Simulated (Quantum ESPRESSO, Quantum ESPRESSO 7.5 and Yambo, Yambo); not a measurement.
# How the form of the self-energy moves the gap of BiOCl (P4/nmm)

Wanted: the gap of BiOCl (P4/nmm) under several approximations, with cost.

Main program and level: Quantum ESPRESSO 7.5 and Yambo 5.3.0; PBEsol and many-body steps on it, plane waves.

**The experiments to reproduce.**

- Gap 3.36 eV: optical gap from Kubelka-Munk/Tauc analysis; UV-vis diffuse reflectance; powder (solvothermal hierarchical microspheres made without additive) (“Hydrothermal Crystallization of Bismuth Oxychlorides (BiOCl) Using Different Shape Control Reagents”, 2021, pmc:8123882).

- Gap 3.44 eV: optical gap from Tauc plot; UV-vis diffuse reflectance; powder (hydrothermal powder) (“Synergistic Piezo-Photocatalysis of BiOCl/NaNbO3 Heterojunction Piezoelectric Composite for High-Efficient Organic Pollutant Degradation”, 2022, pmc:8839476).

## Step 1: The starting structure

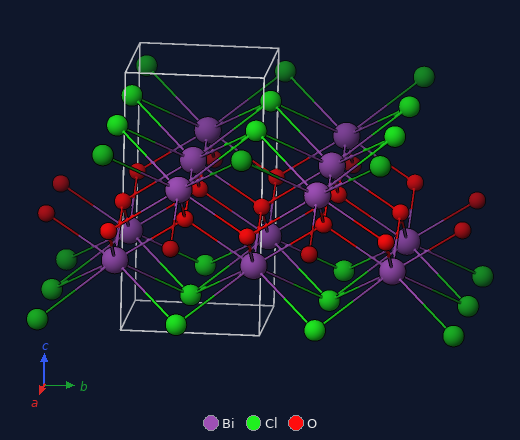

Start, viewed slightly off an axis; bismuth purple, chlorine green, oxygen red. 2×2×1 cells are drawn. Some periodic images of atoms are drawn too.

The cell and positions come from the Crystallography Open Database and are kept as given unless a step says otherwise. Spin-orbit coupling is left out unless a step names it.

## Step 2: Empty states on the mesh, 4×4×2 mesh, 367 bands

This step: Quantum ESPRESSO 7.5; DFT, PBEsol, plane waves, norm-conserving pseudopotentials.

The sums over transitions need many empty states on a uniform mesh; this step solves for them.

The input, pw.in:

```
&control
  calculation = 'nscf'
  prefix = 'x'
  outdir = 'o'
  pseudo_dir = 'pseudo'
/
&system
  ibrav = 0
  nat = 6
  ntyp = 3
  ecutwfc = 76.0
  nbnd = 367
  force_symmorphic = .true.
/
&electrons
  conv_thr = 1e-9
  electron_maxstep = 80
  diago_full_acc = .true.
  diago_thr_init = 5e-6
/
ATOMIC_SPECIES
  Bi 208.98 Bi.upf
  Cl 35.45 Cl.upf
  O 15.999 O.upf
CELL_PARAMETERS angstrom
  3.8855100000 0.0000000000 0.0000000000
  0.0000000000 3.8855100000 0.0000000000
  0.0000000000 0.0000000000 7.3489000000
ATOMIC_POSITIONS crystal
  Bi 0.5000000000 0.0000000000 0.3290400000
  Bi 0.0000000000 0.5000000000 0.6709600000
  Cl 0.0000000000 0.5000000000 0.1472000000
  Cl 0.5000000000 0.0000000000 0.8528000000
  O 0.0000000000 0.0000000000 0.5000000000
  O 0.5000000000 0.5000000000 0.5000000000
K_POINTS automatic
  4 4 2 0 0 0
```

On the command line:

```bash
> OMP_NUM_THREADS=1 mpirun -n 4 pw.x -nk 4 -in pw.in > pw.out
```

Output:

```text
Program PWSCF v.7.5 starts

     This program is part of the open-source Quantum ESPRESSO suite
     for quantum simulation of materials; please cite
         "P. Giannozzi et al., J. Phys.:Condens. Matter 21 395502 (2009);
         "P. Giannozzi et al., J. Phys.:Condens. Matter 29 465901 (2017);
         "P. Giannozzi et al., J. Chem. Phys. 152 154105 (2020);
     in publications or presentations arising from this work. More details at

     Atomic positions and unit cell read from directory:
     o/x.save/

     Message from routine setup:
[...]
32.8730  32.9359  32.9523  33.2868  33.9310  34.0057  34.1491  34.7757
     [... 34 further rows ...]
   115.8440 115.9618 116.4600 116.7281 116.8029 116.9403 117.2952 117.4933
   117.8150 118.1432 118.2441 118.5465 118.5814 118.9239 119.0593

          k = 0.0000 0.2500-0.2644 (  8390 PWs)   bands (ev):

     [... further k-points ...]

     highest occupied, lowest unoccupied level (ev):     8.8914   11.5183

     XML data file, pseudopotentials, collected wavefunctions

=------------------------------------------------------------------------------=
   JOB DONE.
=------------------------------------------------------------------------------=
```

It took 2.5 min on 4 MPI ranks of Arm Neoverse V2, shared host; peak memory 1.3 GiB.

Numbers from this step:

```yaml
gap: 2.627 eV
k_of_the_valence_top: 0, -0.5, -0.5
k_of_the_conduction_bottom: 0, 0, -0.5
least_direct_gap: 2.931 eV
k_points_computed: 12
lowest_point_of_the_top_converged_band_above_the_valence_top: 109.8694 eV
```

On this mesh the gap is 2.627 eV.

The density comes from a self-consistent run that is not shown.

## Step 3: Conversion and set-up

This step: Yambo 5.3.0; conversion and set-up on PBEsol, plane waves, norm-conserving pseudopotentials.

The states are converted to the many-body program's format and the q mesh is built.

On the command line:

```bash
> (cd o/x.save; p2y > p2y.log; mv SAVE ../..); yambo > setup.log
```

Output:

```text
 Yambo, version 5.3.0

 [02] CORE Variables Setup
 =========================

  [02.01] Unit cells
  ==================

  Cell kind             :  Unknown
  Atoms in the cell     :  Bi  Cl  O
  number of Bi atoms    :  2
  number of Cl atoms    :  2
  number of O  atoms    :  2

  List of atomic masses
  Mass of Bi    :  208.9800
  Mass of Cl    :  35.45000
  Mass of O     :  15.99900

  List of atomic coordinates    : [cc]
  Bi1       :  3.671275  0.000000  4.569513  order 1
  Bi2       :  0.000000  3.671275  9.317895  order 2
[...]
K/Q-points units:
 rlu = crystal or reduced units; cc = cartesian coordinates; iku = interal k-units

 Q [ 1]         [rlu]:  0.000000  0.000000  0.000000
 Q [ 2]         [rlu]:  0.000000  0.000000 -0.500000
 Q [ 3]         [rlu]:  0.000000  0.250000  0.000000
[...]
Q [ 8]         [rlu]:  0.250000  0.250000 -0.500000
 Q [ 9]         [rlu]:  0.250000 -0.500000  0.000000
 Q [10]         [rlu]:  0.250000 -0.500000 -0.500000
 Q [11]         [rlu]: -0.500000 -0.500000  0.000000
 Q [12]         [rlu]: -0.500000 -0.500000 -0.500000

  [03.01] X indexes
  =================

   [03.01.01] Sigma indexes
   ========================

 [06] Game Over & Game summary
```

## Step 4: G0W0, Godby-Needs plasmon pole

G0W0 replaces the xc potential by the self-energy, built once from these orbitals. Only a window of levels is corrected, while the sums run over the empty bands that the input names.

This step: G0W0 on PBEsol, plane waves, norm-conserving pseudopotentials.

The input, gw2.in:

```
HF_and_locXC
gw0
dyson
ppa
em1d
rim_cut
RandQpts= 1000000
RandGvec= 1 RL
EXXRLvcs= 76 Ry
VXCRLvcs= 304 Ry
Chimod= "HARTREE"
% BndsRnXp
 1 | 171 |
%
NGsBlkXp= 9 Ry
% LongDrXp
 1 | 1 | 1 |
%
% GbndRnge
 1 | 171 |
%
DysSolver= "n"
ExtendOut
PPAPntXp= 27.21138 eV
% QPkrange
 6 | 6 | 35 | 38 |
 2 | 2 | 35 | 38 |
 1 | 1 | 35 | 38 |
%
```

On the command line:

```bash
> OMP_NUM_THREADS=1 mpirun -n 4 yambo -F gw2.in -J gw2 -C gw2 > gw2.log
```

Output:

```text
 Yambo, version 5.3.0

 [02] CORE Variables Setup
 =========================

  [... cell, symmetries and grids as in the set-up ...]

  [02.05] Energies & Occupations
  ==============================

  [X] === General ===
  [X] Electronic Temperature                        :  0.000000  0.000000 [eV K]
  [X] Bosonic    Temperature                        :  0.000000  0.000000 [eV K]
  [X] Finite Temperature mode                       : no
  [X] El. density                                   :  0.64895E+24 [cm-3]
  [X] Fermi Level                                   :  8.891356 [eV]

  [X] === Gaps and Widths ===
  [X] Conduction Band Min                           :  2.626958 [eV]
  [X] Valence Band Max                              :  0.000000 [eV]
  [X] Filled Bands                                  :   36
  [X] Empty Bands                                   :    37   367
  [X] Direct Gap                                    :  2.930673 [eV]
  [X] Direct Gap localized at k                     :  2
  [X] Indirect Gap                                  :  2.626958 [eV]
  [X] Indirect Gap between kpts                     :   6   2
  [X] Last valence band width                       :  0.695910 [eV]
  [X] 1st conduction band width                     :  2.003322 [eV]

 [03] Transferred momenta grid and indexing
 ==========================================

 IBZ Q-points                                      :  12
 BZ  Q-points                                      :   32

 K/Q-points units:
 rlu = crystal or reduced units; cc = cartesian coordinates; iku = interal k-units

 Q [ 1]         [rlu]:  0.000000  0.000000  0.000000
 Q [ 2]         [rlu]:  0.000000  0.000000 -0.500000
 Q [ 3]         [rlu]:  0.000000  0.250000  0.000000
 Q [ 4]         [rlu]:  0.000000  0.250000 -0.500000
 Q [ 5]         [rlu]:  0.000000 -0.500000  0.000000
 Q [ 6]         [rlu]:  0.000000 -0.500000 -0.500000
 Q [ 7]         [rlu]:  0.250000  0.250000  0.000000
 Q [ 8]         [rlu]:  0.250000  0.250000 -0.500000
 Q [ 9]         [rlu]:  0.250000 -0.500000  0.000000
 Q [10]         [rlu]:  0.250000 -0.500000 -0.500000
 Q [11]         [rlu]: -0.500000 -0.500000  0.000000
 Q [12]         [rlu]: -0.500000 -0.500000 -0.500000

 [04] Coloumb potential Random Integration (RIM)
 ===============================================

  [04.01] RIM initialization
  ==========================

  * Diagonal components only detected *

  8 x (sBL volume)        :  0.082826 [a.u.]
  sBZ random points       :  1000000
  Points outside the sBZ  :   7992674
  RL volume               :  0.331302 [a.u.]
  Integrated volume       :  0.331606 [a.u.]

  [04.02] RIM integrals
  =====================

  Gamma point sphere radius             :  0.079069 [a.u.]
  Points outside the sphere             :   799840
  [Int_sBZ(q=0) 1/q^2]*(Vol_sBZ)^(-1/3) =:  7.675753
                                 should be <:  7.795600

  Summary of Coulomb integrals for non-metallic bands |Q|[au] RIM/Bare

  Q [1] 0.100000E-4 0.984626 * Q [3] 0.213931 1.039573
  Q [2] 0.226219 1.071722 * Q [7] 0.302544 1.044481
  Q [4] 0.311354 1.052616 * Q [8] 0.377767 1.036265
  Q [5] 0.427861 1.016490 * Q [9] 0.478363 1.015688
  Q [6] 0.483984 1.017078 * Q [10] 0.529156 1.015087
  Q [11] 0.605087 1.009990 * Q [12] 0.645992 1.009529

 [WARNING] [Xp] User bands 1-171 break level degeneracy

 [05] Dipoles
 ============

  [05.01] Setup: observables and procedures
  =========================================

  [WARNING] [x,Vnl] slows the Dipoles computation. To neglect it rename the ns.kb_pp file

 [06] Dynamic Dielectric Matrix (PPA)
 ====================================

 [WR./gw2//ndb.pp]---------------------------------------------------------------
  Brillouin Zone Q/K grids (IBZ/BZ)                :   12   32   12   32
  RL vectors                                       :  10253 [WF]
  Coulomb cutoff potential                         : none
  Electronic Temperature                           :  0.000000 [K]
  Bosonic    Temperature                           :  0.000000 [K]
  PPA    diel. fun.  energies                      : Perdew, Burke & Ernzerhof SOL(X)+Perdew, Burke & Ernzerhof SOL(C)
  wavefunctions                                    : Perdew, Burke & Ernzerhof SOL(X)+Perdew, Burke & Ernzerhof SOL(C)
  Global Gauge                                     : length
  X matrix size                                    :   353
  X band range                                     :    1  171
  X e/h energy range                               : -1.000000 -1.000000 [eV]
  X Time ordering                                  : R
  X Hxc Kernel                                     : HARTREE
  X Drude frequency                                :  0.000000  0.000000
  X poles                                          :  100.0000 [o/o]
  RL vectors in the sum                            :  10253
  [r,Vnl] included                                 : yes
  Field direction                                  :  0.577350E-5  0.577350E-5  0.577350E-5
  BZ energy Double Grid                            : no
  BZ energy DbGd points                            : 0
  BZ Q point size factor                           : -1.000000
  X Optical Averaged directions                    : none

 [07] Local Exchange-Correlation + Non-Local Fock
 ================================================

 [VXC] Plane waves :   67045
 [EXS] Plane waves :   8371

 QP @ state[ 1 ] K range:  1  2
 QP @ state[ 1 ] b range:   35   38
 QP @ state[ 2 ] K range:   6   6
 QP @ state[ 2 ] b range:   35   38

 [xc] Functional : Perdew, Burke & Ernzerhof SOL(X)+Perdew, Burke & Ernzerhof SOL(C)
 [xc] LIBXC used to calculate xc functional
  PP Number of Atomic Species                      :  3
  NLCC RL compoments                               :   67045
  PP Number of Atomic Species                      :  3
  NLCC RL compoments                               :   67045

 [xc] E_xc :  -46.39211 [Ha]
      E_xc :  -92.78422 [Ry]

  Local XC kind (lXC) : Perdew, Burke & Ernzerhof SOL(X)+Perdew, Burke & Ernzerhof SOL(C)
  Non-Local XC kind (nlXC) : Hartree-Fock

  Corrections @ K [1] :  [eV]
 <35|nlXC|35> = -19.10003 -0.10278E-18 <35|lXC|35> = -15.05437  0.000000
 <36|nlXC|36> = -20.13188  0.47220E-17 <36|lXC|36> = -16.68752  0.37763E-15
 <37|nlXC|37> = -9.173246  0.38753E-18 <37|lXC|37> = -13.26145 -0.18882E-15
 <38|nlXC|38> = -9.134429  0.83239E-18 <38|lXC|38> = -13.21543  0.000000

  Corrections @ K [2] :  [eV]
 <35|nlXC|35> = -22.10227 -0.14217E-16 <35|lXC|35> = -18.15270  0.94408E-16
 <36|nlXC|36> = -18.55190 -0.18828E-16 <36|lXC|36> = -14.79486 -0.94408E-16
[...]
Corrections @ K [6] :  [eV]
[...]
<36|nlXC|36> = -19.65600  0.27951E-17 <36|lXC|36> = -16.34248 -0.47204E-16
 <37|nlXC|37> = -9.315916  0.12012E-17 <37|lXC|37> = -13.49397  0.47204E-16
 <38|nlXC|38> = -9.315919  0.63180E-18 <38|lXC|38> = -13.49397 -0.18882E-15

 [08] Dyson equation: Newton solver
 ==================================

  [08.01] G0W0 (W PPA)
  ====================

  [  GW  ] Bands range     :    1  171
  [GW/PPA] G damping       :  0.100000 [eV]

  QP @ state[ 1 ] K range:  1  2
  QP @ state[ 1 ] b range:   35   38
  QP @ state[ 2 ] K range:   6   6
  QP @ state[ 2 ] b range:   35   38

   Sc/G bands                                       :    1  171
   Sc/G damping                                     :  0.100000 ev
   Sc bands terminator                              : no
   Sx RL components                                 :   8371

   QP @ state[ 1 ] K range                          :  1  2
   QP @ state[ 1 ] b range                          :   35   38
   QP @ state[ 2 ] K range                          :   6   6
   QP @ state[ 2 ] b range                          :   35   38
   GF energies kind                                 : Perdew, Burke & Ernzerhof SOL(X)+Perdew, Burke & Ernzerhof SOL(C)
   GF WF`s kind                                     : Perdew, Burke & Ernzerhof SOL(X)+Perdew, Burke & Ernzerhof SOL(C)
   Xs energies kind                                 : Perdew, Burke & Ernzerhof SOL(X)+Perdew, Burke & Ernzerhof SOL(C)
   Xs WF`s kind                                     : Perdew, Burke & Ernzerhof SOL(X)+Perdew, Burke & Ernzerhof SOL(C)

 [11] Game Over & Game summary
```

This step gave:

- G0W0 gap on the points computed: 3.755 eV
- starting gap on the mesh: 2.627 eV
- k of the valence top: 0, -0.5, -0.5
- k of the conduction bottom: 0, 0, -0.5
- least direct G0W0 gap on the computed points: 3.771 eV
- Z at the valence top: 0.7934
- Z at the conduction bottom: 0.8335

The gap on the mesh goes from 2.63 eV to 3.75 eV, a correction of +1.13 eV.

(Part 1 of 2 ends here.)

[Paths, hosts, dates, memory and timing lines, banners, echoed tables and standing remarks are left out of the program output.]

[Logs are printed without paths, hosts, clocks, repeated set-up lines and the standing remarks that a program may print on its own settings, such as how far it seeks lower states.]

[Runs of the session that timed out or met a known fault of the program may be left out.]

[Hosts, paths, dates, database ids (printed as entryN), source tags and the programs' standing remarks are cut or masked in the printed files.]
